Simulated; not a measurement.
# Fe3SiSe: a trial structure relaxed

Aim: relax a trial structure of Fe3SiSe and see where it ends.

Method: DFT PBE, scalar-relativistic, plane waves, PAW.

1 further run of the same task is left out (it didn't finish).

## 1. Starting point

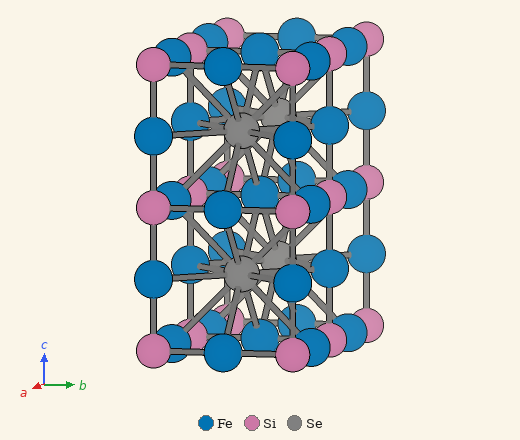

Start, viewed slightly off an axis; iron blue, silicon pink, selenium grey. 2×1×2 cells are drawn. Atoms on the faces are drawn again on the opposite ones.

Coordinates:

```
Fe Si Se
1.0
     4.16265    0.00000    0.00000
     0.00000    4.16265    0.00000
     0.00000    0.00000    4.16265
Fe Si Se
3 1 1
Cartesian
  2.0813 0.0000 0.0000
  0.0000 2.0813 0.0000
  0.0000 0.0000 2.0813
  0.0000 0.0000 0.0000
  2.0813 2.0813 2.0813
```

A structure generator made this guess: species swapped into a database cell of NaOsO3 (Pm-3m, No. 221), with Se on the Na sites, Si on the Os sites and Fe on the O sites. Its size is a rough estimate.

## 2. A first look at the guess

Contents of input.yaml:

```yaml
crystal:
  lattice:
    - [4.16264508, 0.0, 0.0]
    - [0.0, 4.16264508, 0.0]
    - [0.0, 0.0, 4.16264508]
  atoms:
    - { symbol: Fe, position: [0.5, 0.0, 0.0], spin: 4.0 }
    - { symbol: Fe, position: [0.0, 0.5, 0.0], spin: 4.0 }
    - { symbol: Fe, position: [0.0, 0.0, 0.5], spin: 4.0 }
    - { symbol: Si, position: [0.0, 0.0, 0.0] }
    - { symbol: Se, position: [0.5, 0.5, 0.5] }
basis:
  ecutwfc: 420
kpoints:
  mp_grid: { grid: [4, 4, 4] }
hamiltonian:
  xc: pbe
scf:
  occupations: { method: gaussian, width: 0.1 }
  lower_state_search: "off"
output:
  forces: true
  stress: true
  eigenvalues: true
  populations: true
magnetization:
  spin_polarized: true
```

On the command line:

```sh
$ dft run input.yaml --threads 1 --pin off --max-ram 2048MiB --backend cpu --events-out ev --progress --plain --runs-dir out
```

Standard output, cut to the lines that bear on the results:

```text
[...]
SCF converged after 12 iterations
Magnetization: 5.9089 μB (36.9544 up, 31.0456 down)
Absolute magnetization: 6.6696 μB (∫|ρ↑−ρ↓|, with the PAW one-centre terms)
Spin contamination: 0.1860 ħ² per cell (⟨S²⟩ above its minimum at these occupations)
Per-site moments (μB) at R_I (Å): [(1.929992117469386, 0.85854554775), (1.9299921174693855, 0.85854554775), (1.9299921174693866, 0.85854554775), (-0.11606408303459823, 0.85854554775), (0.05849084331605462, 1.2141667575430877)]
Free energy (F): -19542.691570 eV
[...]
E sigma→0 (E₀):  -19542.687176 eV
Entropy (-TS):   -0.008787 eV (-1.757 meV/atom)
Fermi energy:    14.009968 eV
[...]
--- Forces (eV/Å), atoms counted from 1 ---
  atom   1  Fe     0.00000000    -0.00000000     0.00000000
  atom   2  Fe     0.00000000     0.00000000    -0.00000000
  atom   3  Fe     0.00000000     0.00000000     0.00000000
  atom   4  Si    -0.00000000     0.00000000    -0.00000000
  atom   5  Se     0.00000000     0.00000000    -0.00000000
[...]
--- Stress (GPa, compression-positive) ---
       11.723594       0.000000      -0.000000
        0.000000      11.723594       0.000000
        0.000000       0.000000      11.723594
  P = ⅓ Tr σ = 11.7236 GPa (117.236 kbar)
--- Band table (eV; the first three rows and the last of 20) ---
[...]
--- Löwdin populations: 5 sites ---
  site symbol       q [e]    m [muB]
     0     Fe     15.5722     2.0912
     1     Fe     15.5722     2.0912
     2     Fe     15.5722     2.0912
     3     Si      4.2938    -0.3083
     4     Se     16.3038     0.1053
  spilling = 0.010087 (of n_electrons = 68.000000)
```

Wall time 6.4 s (1 thread of Arm Neoverse V2, shared host); peak memory 0.37 GiB.

Site by site:

| atom | moment in the atom's sphere (μB) | Löwdin electrons |
| --- | --- | --- |
| Fe1 | 1.93 | 15.57 |
| Fe2 | 1.93 | 15.57 |
| Fe3 | 1.93 | 15.57 |
| Si4 | -0.12 | 4.29 |
| Se5 | 0.06 | 16.30 |

The Löwdin counts miss 0.69 of the 68 electrons, which the atomic orbitals do not span, so they are no charges.

From the probe: pressure 11.7 GPa, largest force 0.00 eV/Å, gap on this mesh none (metal). A guess like this is first relaxed loosely on the coarse mesh.

## 3. Coarse relaxation

Changes to input.yaml since step 2:

```diff
@@ -27 +27,6 @@
   spin_polarized: true
+relax:
+  adjacent_minimum: "off"
+  f_tol: 0.04
+  max_steps: 70
+  cell: { stress_tol: 0.4 }
```

On the command line:

```sh
$ dft run input.yaml --threads 1 --pin off --max-ram 2048MiB --backend cpu --events-out ev --progress --plain --runs-dir out
```

Standard output:

```text
Warning: RAYON_NUM_THREADS=1 ignored (pool sized by the plan → 1); use --threads N
Engine: dft, aarch64-unknown-linux-gnu
Pseudopotentials: kind: paw
Pseudopotential: Fe, paw, valence charge 16, recommended cutoff 420 eV (normal), Fe.paw
Pseudopotential: Si, paw, valence charge 4, recommended cutoff 420 eV (normal), Si.paw
Pseudopotential: Se, paw, valence charge 16, recommended cutoff 420 eV (normal), Se.paw
Functional definition: PBE
  parameter kappa = 0.804
  parameter beta = 0.06672455060314922
  exchange = pbe_x(kappa = kappa, mu = beta*pi^2/3)
  correlation = pbe_c(beta = beta)
Crystal: 5 atoms, lattice volume = 72.129 Å³
Basis set: ecut = 420 eV, 1365 PW (Γ), exchange–correlation on 60×60×60 points (8 copies of the dense FFT grid, shifted against one another)
Bands: 48, of which v1, the nominal top of the filled ones, is band 34 counted from 1 (33 counted from 0)
Symmetry: 48 space group operations
Space group: Pm-3m (ITA 221), of the structure as read, at distance tolerance 4.2e-5 Å
Magnetic group: BNS 221.92 (UNI 1594), of the structure as read, at distance tolerance 4.2e-5 Å
k-points: 10 of 64
Non-local potential: Fe, projectors of the file, l = 0: 3, l = 1: 2, l = 2: 3, l = 3: 1
Non-local potential: Si, projectors of the file, l = 0: 2, l = 1: 2, l = 2: 2
Non-local potential: Se, projectors of the file, l = 0: 2, l = 1: 2, l = 2: 3, l = 3: 1
PAW form: soft (Blöchl's): semilocal exchange-correlation on the pseudo side does not see the compensation charge
PAW one-centre angular grid: Fe, 590 points (default); XC on 64 Gauss nodes
PAW one-centre angular grid: Si, 110 points (default); XC on 64 Gauss nodes
PAW one-centre angular grid: Se, 590 points (default); XC on 64 Gauss nodes
Initial density: superposition of atomic densities (chi_scale 0.1, normalization cell, long waves kept (reshape's long-wave potential 0.00 eV rms))
Starting moments: Σ|m| = 12 μB on 3 of 5 sites
Initial wavefunctions: pseudopotential atomic-orbital guess
Functional: x = pbe(κ = 0.804, μ = 0.2195149727645171), c = pbe(β = 0.06672455060314922)
SCF iter   1: F=—  HF=-19550.878230 eV  |F-HF|=—  |Δ(HF+E_count)|=         —  Δρ=2.11e-1 (↑6.37e-2 ↓2.11e-1)  dr2=5.62e1  dr2_m=8.74e0  M=6.521 μB ∫|m|=6.997 μB  β_m=0.30  ethr=3.10e-3  ⟨swp⟩=7.2  Hψ=3914  notcnv=0  defer=2
preconditioner: auto → Kerker (q_TF=auto, 2.702 Å⁻¹)  [metal: Δε(μ)=0.017 eV  Ē_g=9.468 eV  σ=0.100 eV  W_gap=0.10  n_scr=26 (ndim 8)  ℏωp=25.5 eV  f_vac=0.000  D(μ)=4.20/eV (n_scr^D=32)]
spin=Collinear: Kerker preconditioning applied to the charge; magnetization (m = ρ↑ − ρ↓) channel mixes plain (no charge-response kernel on spin).
SCF iter   2: F=—  HF=-19544.098228 eV  |F-HF|=—  |Δ(HF+E_count)|=    6.78e0  Δρ=1.12e-1 (↑1.12e-1 ↓1.07e-1)  dr2=1.39e1  dr2_m=6.81e0  M=6.728 μB ∫|m|=7.966 μB  β_m=0.30  ethr=3.10e-3  ⟨swp⟩=3.0  Hψ=2074  notcnv=0  defer=101
Mixer restart at iter 2: flushing history
preconditioner: auto → Resta (q_TF=auto, 2.702 Å⁻¹)  ε∞=9.0  [insulator: Δε(μ)=0.110 eV  Ē_g=9.029 eV  σ=0.100 eV  W_gap=0.56  n_scr=26 (ndim 8)  ℏωp=25.5 eV  f_vac=0.000  D(μ)=2.78/eV (n_scr^D=26)  ε∞_Penn≈9.0]
spin=Collinear: Resta preconditioning applied to the charge; magnetization (m = ρ↑ − ρ↓) channel mixes plain (no charge-response kernel on spin).
spin-set hold released at iteration 2 (the charge has settled, or the pull on large starting moments outlasts its swing): the magnetisation degrees of freedom join the quasi-Newton model from the next iteration; the mixer history was flushed
SCF iter   3: F=—  HF=-19542.824375 eV  |F-HF|=—  |Δ(HF+E_count)|=    1.27e0  Δρ=8.75e-2 (↑8.75e-2 ↓8.26e-2)  dr2=4.87e0  dr2_m=4.36e0  M=6.377 μB ∫|m|=7.543 μB  β_m=0.65  ethr=3.10e-3  ⟨swp⟩=2.8  Hψ=1348  notcnv=0  defer=85
SCF iter   4: F=—  HF=-19542.771597 eV  |F-HF|=—  |Δ(HF+E_count)|=   5.28e-2  Δρ=1.68e-2 (↑5.24e-3 ↓1.68e-2)  dr2=3.54e-1  dr2_m=5.51e-2  M=5.899 μB ∫|m|=6.780 μB  β_m=0.65  ethr=3.10e-3  ⟨swp⟩=3.0  Hψ=1735  notcnv=0  defer=85
SCF iter   5: F=—  HF=-19542.744263 eV  |F-HF|=—  |Δ(HF+E_count)|=   2.73e-2  Δρ=1.41e-2 (↑1.41e-2 ↓1.20e-2)  dr2=3.55e-1  dr2_m=4.03e-3  M=5.918 μB ∫|m|=6.745 μB  β_m=0.51  ethr=5.20e-4  ⟨swp⟩=2.5  Hψ=1758  notcnv=0  defer=92
SCF iter   6: F=—  HF=-19542.688553 eV  |F-HF|=—  |Δ(HF+E_count)|=   5.57e-2  Δρ=2.71e-3 (↑2.71e-3 ↓2.32e-3)  dr2=6.05e-3  dr2_m=2.68e-3  M=5.908 μB ∫|m|=6.719 μB  β_m=0.61  ethr=5.20e-4  ⟨swp⟩=2.1  Hψ=1298  notcnv=0  defer=96
SCF iter   7: F=—  HF=-19542.691015 eV  |F-HF|=—  |Δ(HF+E_count)|=   2.46e-3  Δρ=1.36e-3 (↑1.36e-3 ↓1.22e-3)  dr2=1.70e-3  dr2_m=6.37e-4  M=5.909 μB ∫|m|=6.696 μB  β_m=0.75  ethr=8.89e-6  ⟨swp⟩=2.4  Hψ=1263  notcnv=0  defer=96
SCF iter   8: F=—  HF=-19542.691625 eV  |F-HF|=—  |Δ(HF+E_count)|=   6.10e-4  Δρ=4.40e-4 (↑3.01e-4 ↓4.40e-4)  dr2=3.22e-4  dr2_m=5.66e-6  M=5.909 μB ∫|m|=6.675 μB  β_m=0.84  ethr=2.50e-6  ⟨swp⟩=2.4  Hψ=1513  notcnv=0  defer=96
SCF iter   9: F=—  HF=-19542.691591 eV  |F-HF|=—  |Δ(HF+E_count)|=   3.37e-5  Δρ=4.83e-5 (↑4.43e-5 ↓4.83e-5)  dr2=5.31e-6  dr2_m=1.04e-7  M=5.909 μB ∫|m|=6.674 μB  β_m=0.92  ethr=4.74e-7  ⟨swp⟩=2.0  Hψ=1066  notcnv=0  defer=96
SCF iter  10: F=—  HF=-19542.691570 eV  |F-HF|=—  |Δ(HF+E_count)|=   2.08e-5  Δρ=3.37e-5 (↑2.59e-5 ↓3.37e-5)  dr2=1.91e-6  dr2_m=3.03e-8  M=5.909 μB ∫|m|=6.673 μB  β_m=0.96  ethr=7.81e-9  ⟨swp⟩=2.0  Hψ=1233  notcnv=0  defer=96
SCF iter  11: F=—  HF=-19542.691570 eV  |F-HF|=—  |Δ(HF+E_count)|=   9.22e-8  Δρ=9.15e-6 (↑9.15e-6 ↓8.37e-6)  dr2=1.69e-7  dr2_m=1.46e-9  M=5.909 μB ∫|m|=6.674 μB  β_m=0.98  ethr=2.80e-9  ⟨swp⟩=2.0  Hψ=1120  notcnv=0  defer=96
SCF iter  12: F=-19542.691570 eV  HF=-19542.691570 eV  |F-HF|=7.49e-9  |Δ(HF+E_count)|=   1.27e-8  Δρ=2.25e-6 (↑2.25e-6 ↓1.54e-6)  dr2=7.57e-9  dr2_m=1.25e-10  M=5.909 μB ∫|m|=6.674 μB  ethr=1.47e-10  ⟨swp⟩=10.6  Hψ=3774  notcnv=0
SCF 1 converged in 12 iterations: F = -19542.691570 eV  dr2 = 7.57e-9
relax step   1: F+E_penalty+E_count = -19542.69157014 eV  Δ(F+E_penalty+E_count) = +0.000e0 eV  max|allowed force component| = 2.787e-29 eV/Å  Δτ_max = 0.0000 Å  P = +11.724 GPa  Ω = 72.129 Å³  (12 SCF iters, dr2 threshold 1.00e-7 eV, accepted)
[... 21 lines left out ...]
relax step   2: F+E_penalty+E_count = -19542.91088449 eV  Δ(F+E_penalty+E_count) = -2.193e-1 eV  max|allowed force component| = 5.062e-29 eV/Å  Δτ_max = 0.0000 Å  P = +2.547 GPa  Ω = 77.296 Å³  energy of the carried Pulay correction = -1.817e-3 eV  (9 SCF iters, dr2 threshold 5.00e-7 eV, accepted)
[... 13 lines left out ...]
relax step   3: F+E_penalty+E_count = -19542.92416809 eV  Δ(F+E_penalty+E_count) = -1.328e-2 eV  max|allowed force component| = 1.701e-29 eV/Å  Δτ_max = 0.0000 Å  P = +0.312 GPa  Ω = 78.864 Å³  energy of the carried Pulay correction = -2.344e-3 eV  (7 SCF iters, dr2 threshold 5.00e-7 eV, accepted)
[... 14 lines left out ...]
relax step   4: F+E_penalty+E_count = -19542.92776145 eV  Δ(F+E_penalty+E_count) = -3.593e-3 eV  max|allowed force component| = 2.235e-30 eV/Å  Δτ_max = 0.0000 Å  P = +0.405 GPa  Ω = 78.864 Å³  stress off target by 4.05e-1 GPa  SCF on the basis re-selected at this cell (its energy is not comparable with the rows above)  (9 SCF iters)
[... 12 lines left out ...]
relax step   5: F+E_penalty+E_count = -19542.92805265 eV  Δ(F+E_penalty+E_count) = -2.912e-4 eV  max|allowed force component| = 1.198e-29 eV/Å  Δτ_max = 0.0000 Å  P = +0.011 GPa  Ω = 79.166 Å³  energy of the carried Pulay correction = -9.856e-5 eV  (6 SCF iters, dr2 threshold 4.10e-7 eV, accepted)
[... 9 lines left out ...]
relax step   6: F+E_penalty+E_count = -19542.92811011 eV  Δ(F+E_penalty+E_count) = -5.746e-5 eV  max|allowed force component| = 1.578e-29 eV/Å  Δτ_max = 0.0000 Å  P = +0.010 GPa  Ω = 79.166 Å³  stress off target by 9.95e-3 GPa  SCF on the basis re-selected at this cell (its energy is not comparable with the rows above)  (4 SCF iters)
basis re-selected at this cell: Δ(F+E_penalty+E_count) = -5.746e-5 eV, ΔP = -0.001 GPa vs the last step (what re-selecting the basis moved, of the pressure what is left beyond the Pulay correction that the steps carried, after the strain that the cell walked since its last selection, with what the two solves' SCF thresholds leave and, on support functions, any second-order correction that the steps lacked; it is no measure of the basis error at this ecutwfc). This SCF's stress stands 9.95e-3 GPa from its target on what of the cell is left free (relax.cell.stress_tol is 4.00e-1 GPa) and its largest allowed force component is 1.58e-29 eV/Å (relax.f_tol is 4.00e-2 eV/Å): within both
SCF converged after 4 iterations
Magnetization: 6.0030 μB (37.0015 up, 30.9985 down)
Absolute magnetization: 6.9168 μB (∫|ρ↑−ρ↓|, with the PAW one-centre terms)
Spin contamination: 0.2418 ħ² per cell (⟨S²⟩ above its minimum at these occupations)
Per-site moments (μB) at R_I (Å): [(2.010795678302522, 0.8856052656887214), (2.0107956783025216, 0.8856052656887214), (2.010795678302522, 0.8856052656887214), (-0.13662959868230654, 0.8856052656887214), (0.033025003790447795, 1.2524349776460182)]
Free energy (F): -19542.928110 eV
Harris-Foulkes:  -19542.928110 eV  (|F-HF|=2.55e-10)
Internal energy: -19542.916630 eV  (E = F + TS)
E sigma→0 (E₀):  -19542.922370 eV
Entropy (-TS):   -0.011481 eV (-2.296 meV/atom)
Fermi energy:    12.451002 eV
--- Per-component energies (eV) ---
  E_band       = -1231.718652
  E_kinetic    = 1210.969949
  E_local      = -10012.568956  (includes V_loc(G=0)·N_el)
  E_nonlocal   = 105.015337
  E_hartree    = 4379.450117
  E_xc         = -509.099825
  E_vxc        = -594.773435  (∫ρ·V_xc dr)
  E_paw        = -6534.374981  (= ΣΔE_a)
  E_vpaw       = -699.262432  (= ΣTr[D̂ρ^β])
  E_aug_tail   = 0.001790  (compensation charges beyond the density's cutoff)
  E_ewald      = -8182.310060
  E_smearing   = -0.011481  (= −TS)
  E_closure    = -0.000000  (closes the sum)
  Σ components = -19542.928110   (vs F -19542.928110, Δ=0.00e0)
--- Forces (eV/Å), atoms counted from 1 ---
  atom   1  Fe    -0.00000000    -0.00000000    -0.00000000
  atom   2  Fe     0.00000000     0.00000000     0.00000000
  atom   3  Fe     0.00000000    -0.00000000     0.00000000
  atom   4  Si     0.00000000    -0.00000000    -0.00000000
  atom   5  Se     0.00000000     0.00000000    -0.00000000
  max |Σ_I F_I| component: 1.58e-29 eV/Å
--- Stress (GPa, compression-positive) ---
        0.009952       0.000000      -0.000000
        0.000000       0.009952       0.000000
       -0.000000       0.000000       0.009952
  P = ⅓ Tr σ = 0.0100 GPa (0.100 kbar)
--- Band table (eV; the first three rows and the last of 20) ---
  k-point 0 ↑: bands = ["-75.5563", "-75.5507", "-75.5507", "-41.7848", "-41.7848", "-41.7848", "-41.7789", "-41.7789", "-41.7789", "-41.3619", "-41.3619", "-41.3619", "-36.1644", "-36.1644", "-36.1644", "-36.1643", "-36.1643", "-1.3288", "2.8269", "8.8315", "8.8315", "8.8315", "9.0173", "9.0173", "9.0173", "9.5760", "9.5760", "10.3153", "10.3153", "10.3153", "10.5022", "10.5022", "10.5124", "11.3001", "11.3001", "11.3001", "11.3136", "12.7209", "12.7209", "12.7209", "15.3008", "15.3008", "19.3237", "21.1155", "21.1155", "21.1155", "21.9763", "21.9763"]
[... 3 lines left out ...]
--- Relaxed structure (4 steps of the walk, 4 accepted, 2 SCFs on fresh bases) ---
  F+E_penalty+E_count = -19542.92811011 eV   max|allowed force component| = 1.578e-29 eV/Å   (the final SCF, on the basis selected at the relaxed cell)
  cell:  # Å, volume = 79.1660 Å³
    - [4.2938437124301645, 7.05923540813811e-34, 6.259272319258516e-34]
    - [5.775282111879953e-34, 4.2938437124301645, 0.0]
    - [2.407412430484045e-34, 0.0, 4.2938437124301645]
  atoms:
    - { symbol: Fe, position: [0.5, 1.0602848359280044e-36, -6.747267137909193e-37] }
    - { symbol: Fe, position: [-3.470023099582316e-36, 0.5, -6.747267138049442e-37] }
    - { symbol: Fe, position: [-3.470023099638417e-36, 9.638953054847257e-38, 0.5] }
    - { symbol: Si, position: [3.8555812200593555e-37, -2.313348733030094e-36, -1.927790610731004e-37] }
    - { symbol: Se, position: [0.5, 0.5, 0.5] }
--- Löwdin populations: 5 sites ---
  site symbol       q [e]    m [muB]
     0     Fe     15.5321     2.1593
     1     Fe     15.5321     2.1593
     2     Fe     15.5321     2.1593
     3     Si      4.3802    -0.3639
     4     Se     16.3662     0.0662
  spilling = 0.009665 (of n_electrons = 68.000000)
```

It took 28 s on 1 thread of Arm Neoverse V2, shared host; peak memory 0.39 GiB.

Step by step:

| step | energy from step 1 (eV/cell) | largest force component (eV/Å) | pressure (GPa) | volume (Å³) |
| --- | --- | --- | --- | --- |
| 1 | 0.0000 | 0.0000 | 11.72 | 72.13 |
| 2 | -0.2193 | 0.0000 | 2.55 | 77.30 |
| 3 | -0.2326 | 0.0000 | 0.31 | 78.86 |
| 4 | -0.2362 | 0.0000 | 0.40 | 78.86 |
| 5 | -0.2365 | 0.0000 | 0.01 | 79.17 |
| 6 | -0.2365 | 0.0000 | 0.01 | 79.17 |

Step 1 is the start. Steps 4, 6 each repeat the geometry before them on a plane-wave basis chosen anew, so the energy can jump there without any move.

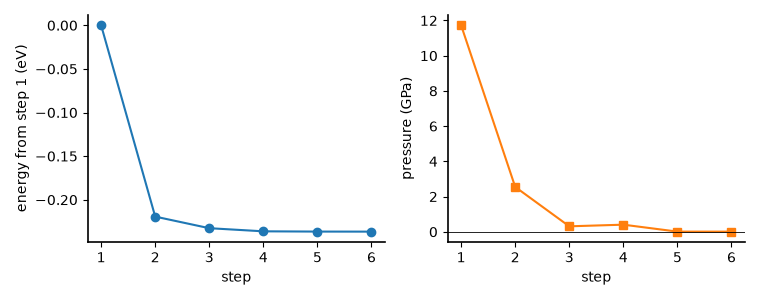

Energy and pressure along the relaxation.

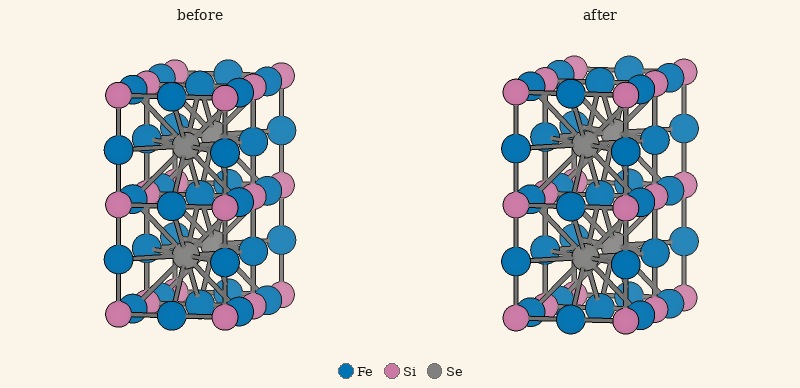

The structure before (left) and after (right) the relaxation, drawn at the same scale.

|  | before | after | change |
| --- | --- | --- | --- |
| a (Å) | 4.163 | 4.294 | +3.2 % |
| b (Å) | 4.163 | 4.294 | +3.2 % |
| c (Å) | 4.163 | 4.294 | +3.2 % |
| volume (Å³/atom) | 14.43 | 15.83 | +9.8 % |
| shortest distance (Å) | 2.081 | 2.147 | +3.2 % |
| space group (0.01 Å) | Pm-3m | Pm-3m | same |

The run keeps the 48 symmetry operations of the start, so it could not have lowered the symmetry.

By site:

```csv
atom,moment in the atom's sphere (μB),Löwdin electrons
Fe1,2.01,15.53
Fe2,2.01,15.53
Fe3,2.01,15.53
Si4,-0.14,4.38
Se5,0.03,16.37
```

The Löwdin counts miss 0.66 of the 68 electrons, which the atomic orbitals do not span, so they are no charges.

[end of part 1 of 2]
